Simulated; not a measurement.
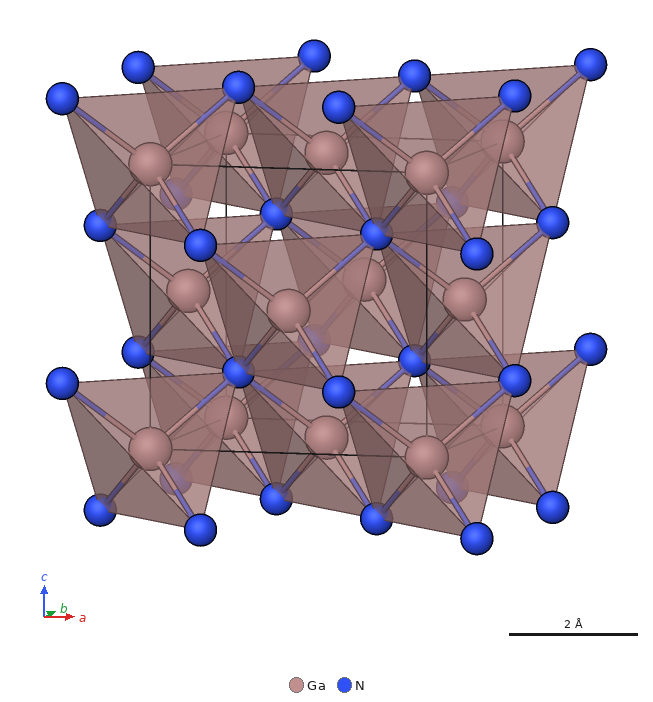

Fig. 1: The structure as given in the input (polyhedral view of the cell 4 times as large as that of the calculation, set on its symmetry axes, seen slightly off an axis; polyhedra are completed across the faces of the cell).

# Single-point calculation of GaN

- system: GaN (F-43m, 2 atoms in the cell)
- method: DFT, LDA, plane waves, PAW, no spin polarisation

The structure derives from a Materials Project entry.

### Input file
```yaml
crystal:
  lattice:
    - [0.0, 2.2390892917, 2.2390892917]
    - [2.2390892917, 0.0, 2.2390892917]
    - [2.2390892917, 2.2390892917, 0.0]
  atoms:
    - { symbol: Ga, position: [0.0, 0.0, 0.0] }
    - { symbol: "N", position: [0.75, 0.75, 0.75] }
basis:
  ecutwfc: 420
  precision: f64
kpoints:
  mp_grid: { grid: [10, 10, 10] }
hamiltonian:
  xc: lda
scf:
  occupations: { method: fixed }
  mixing: { preconditioner: kerker }
  eigensolver: { kind: davidson }
output:
  forces: true
  eigenvalues: true
  stress: true
```

Launched with:
```bash
dft run input.yaml --threads 1 --pin off --max-ram 3072MiB --backend cpu --events-out ev --progress --plain --runs-dir out
```

### Output
```
Engine: dft, x86_64-unknown-linux-gnu
Pseudopotentials: kind: paw
Pseudopotential: Ga, paw, valence charge 13, recommended cutoff 420 eV (normal), Ga.paw
Pseudopotential: N, paw, valence charge 5, recommended cutoff 420 eV (normal), N.paw
Functional definition: SPW92
  exchange = slater_x
  correlation = pw_c
davidson cushion auto → on  (no smearing: the cushion is to keep the highest requested band from converging to the state above it; pin scf.eigensolver.cushion to override)
Crystal: 2 atoms, lattice volume = 22.451 Å³
Basis set: ecut = 420 eV, 411 PW (Γ)
Bands: 13, of which v1, the nominal top of the filled ones, is band 9 counted from 1 (8 counted from 0)
Symmetry: 24 space group operations
Space group: F-43m (ITA 216), of the structure as read, at distance tolerance 2.8e-5 Å
k-points: 47 of 1000 (time reversal used)
Non-local potential: Ga, projectors of the file, l = 0: 2, l = 1: 2, l = 2: 3, l = 3: 1
Non-local potential: N, projectors of the file, l = 0: 2, l = 1: 2, l = 2: 1
PAW form: soft (Blöchl's): semilocal exchange-correlation on the pseudo side does not see the compensation charge
PAW frozen core: Ga, regenerated for the run's functional, and the local potential with it (the file was generated under x = pbe(κ = 0.804, μ = 0.2195149727645171), c = pbe(β = 0.06672455060314922))
PAW frozen core: N, regenerated for the run's functional, and the local potential with it (the file was generated under x = pbe(κ = 0.804, μ = 0.2195149727645171), c = pbe(β = 0.06672455060314922))
PAW one-centre angular grid: Ga, 590 points (default); XC on 64 Gauss nodes
PAW one-centre angular grid: N, 110 points (default); XC on 64 Gauss nodes
Initial density: superposition of atomic densities (neutral atoms: chi_scale 0, normalization atom), corrected by the library's trained network
Initial wavefunctions: pseudopotential atomic-orbital guess
Functional: x = slater, c = lda
SCF iter   1: F=—  HF=-4082.091073 eV  |F-HF|=—  |Δ(HF+E_count)|=         —  Δρ=1.31e-2  dr2=3.64e-2  ethr=1.77e-3  ⟨swp⟩=5.7  Hψ=2837  notcnv=0
SCF iter   2: F=—  HF=-4082.081171 eV  |F-HF|=—  |Δ(HF+E_count)|=   9.90e-3  Δρ=4.43e-3  dr2=3.86e-3  ethr=2.02e-4  ⟨swp⟩=2.7  Hψ=1477  notcnv=0
iter 3 solved again at ethr=1.72e-6 eV; its pass at ethr=2.15e-5 eV (dr2=3.10e-4 eV) is discarded
SCF iter   3: F=—  HF=-4082.080174 eV  |F-HF|=—  |Δ(HF+E_count)|=   9.96e-4  Δρ=1.55e-3  dr2=3.10e-4  ethr=1.72e-6  ⟨swp⟩=2.5  Hψ=2740  notcnv=0  defer=3
automatic band count: iteration 3 solves 12 bands in place of 13: the levels show a gap, and the empty bands left out lie too high to hold charge; the band table lists the bands solved (type scf.n_extra_bands for more)
SCF iter   4: F=—  HF=-4082.080088 eV  |F-HF|=—  |Δ(HF+E_count)|=   8.62e-5  Δρ=3.43e-4  dr2=2.98e-5  ethr=1.72e-6  ⟨swp⟩=2.0  Hψ=1317  notcnv=0
SCF iter   5: F=—  HF=-4082.080075 eV  |F-HF|=—  |Δ(HF+E_count)|=   1.34e-5  Δρ=1.35e-4  dr2=3.63e-6  ethr=1.66e-7  ⟨swp⟩=3.0  Hψ=1737  notcnv=0
SCF iter   6: F=—  HF=-4082.080075 eV  |F-HF|=—  |Δ(HF+E_count)|=   1.29e-7  Δρ=5.08e-5  dr2=4.54e-7  ethr=2.02e-8  ⟨swp⟩=3.0  Hψ=1570  notcnv=0
SCF iter   7: F=-4082.080075 eV  HF=-4082.080075 eV  |F-HF|=2.26e-8  |Δ(HF+E_count)|=   2.50e-8  Δρ=1.17e-5  dr2=2.73e-8  ethr=2.52e-9  ⟨swp⟩=3.0  Hψ=1569  notcnv=0
SCF 1 converged in 7 iterations: F = -4082.080075 eV  dr2 = 2.73e-8
  Residual-converged pass: ⟨swp⟩=3.0  Hψ=1378  notcnv=0  max |occ|·‖R‖ = 6.4e-6 eV (tolerance 6.7e-6 eV)  dr2=2.78e-8  dr2_onsite=1.41e-8  max |Δocc| = 0.0e0
  greatest PAW one-centre occupation: 0.996 electrons in one spin orbital (limit 2), on the Ga atom at site 0 (counted from 0), in its partial waves of l = 2
```

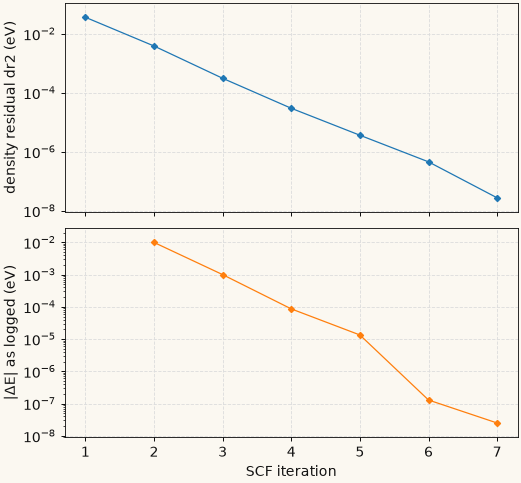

Fig. 2: Convergence of the self-consistent field: density residual dr2 and size of the energy change against the SCF iteration. The residual falls at every step.

```
SCF converged after 7 iterations
Free energy (F): -4082.080075 eV
Harris-Foulkes:  -4082.080075 eV  (|F-HF|=2.26e-8)
Internal energy: -4082.080075 eV  (E = F + TS)
E sigma→0 (E₀):  -4082.080075 eV
Fermi energy:    9.578261 eV
--- Per-component energies (eV) ---
  E_band       = -8.429273
  E_kinetic    = 247.306609
  E_local      = -1938.153285  (includes V_loc(G=0)·N_el)
  E_nonlocal   = 477.564841
  E_hartree    = 890.014909
  E_xc         = -127.986969
  E_vxc        = -134.393787  (∫ρ·V_xc dr)
  E_paw        = -2034.982664  (= ΣΔE_a)
  E_vpaw       = -440.789806  (= ΣTr[D̂ρ^β])
  E_aug_tail   = 0.000028  (compensation charges beyond the density's cutoff)
  E_ewald      = -1597.652066
  E_core_change = 1.808524  (= ΣΔE_core)
  E_smearing   = -0.000000  (= −TS)
  E_closure    = 0.000000  (closes the sum)
  Σ components = -4082.080075   (vs F -4082.080075, Δ=0.00e0)
--- Forces (eV/Å), atoms counted from 1 ---
  atom   1  Ga    -0.00000000     0.00000000     0.00000000
  atom   2  N      0.00000000     0.00000000     0.00000000
  max |Σ_I F_I| component: 3.70e-17 eV/Å
--- Stress (GPa, compression-positive) ---
       -2.997945      -0.000000      -0.000000
        0.000000      -2.997945       0.000000
       -0.000000       0.000000      -2.997945
  P = ⅓ Tr σ = -2.9979 GPa (-29.979 kbar)
--- Band table (eV; the first three rows and the last of 47) ---
  k-point 0: bands = ["-6.3975", "-4.0313", "-4.0313", "-4.0313", "-3.6966", "-3.6966", "9.5783", "9.5783", "9.5783", "11.4332", "19.8143", "19.8143"]
  k-point 1: bands = ["-6.2828", "-4.0171", "-4.0171", "-3.9914", "-3.6981", "-3.6981", "8.4897", "9.4663", "9.4663", "12.2588", "19.3137", "19.9815"]
  k-point 2: bands = ["-5.9968", "-3.9840", "-3.9840", "-3.8189", "-3.6969", "-3.6969", "6.6464", "9.1937", "9.1937", "13.3142", "18.5391", "20.2509"]
  k-point 46: bands = ["-5.3311", "-3.8882", "-3.8375", "-3.6994", "-3.6687", "-1.5431", "3.6656", "5.8588", "5.8740", "15.3439", "17.7874", "20.3244"]
```

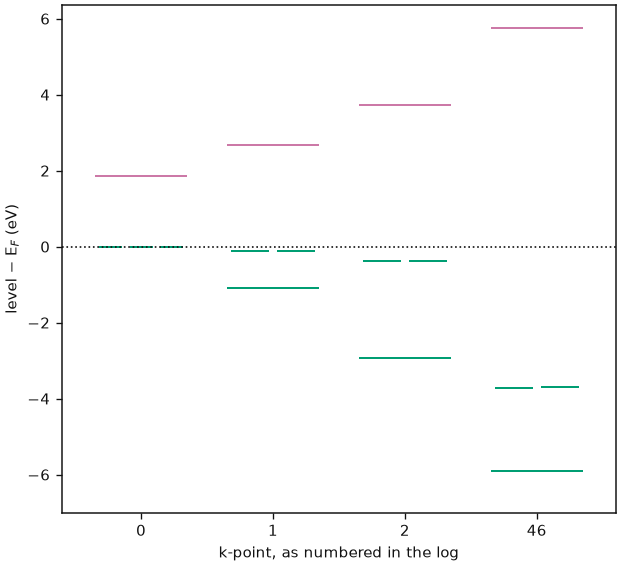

Fig. 3: Kohn–Sham levels near the Fermi level (dotted) at the few k-points that the log prints; levels within 0.02 eV of each other stand side by side. Among these points the highest filled and lowest empty levels are 1.85 eV apart, which is the gap on the mesh.

### Summary

```csv
quantity,value
outcome,converged
space group (tolerance 0.01 Å),F-43m (216)
electrons treated,18
free energy,−4082.0801 eV
Fermi energy,9.578 eV
gap on the k-point mesh,1.85 eV
pressure,−3.00 GPa
largest force (length of the vector),under 0.001 eV/Å
hardware,"1 thread of Intel Xeon @ 2.50GHz (Skylake/Cascade Lake), 192 GiB of memory available, shared host"
wall time,2.6 s
peak memory,0.31 GiB
```

Settings chosen away from the usual ones: scf.mixing.preconditioner set to kerker; scf.eigensolver.kind set to davidson; basis.precision set to f64.
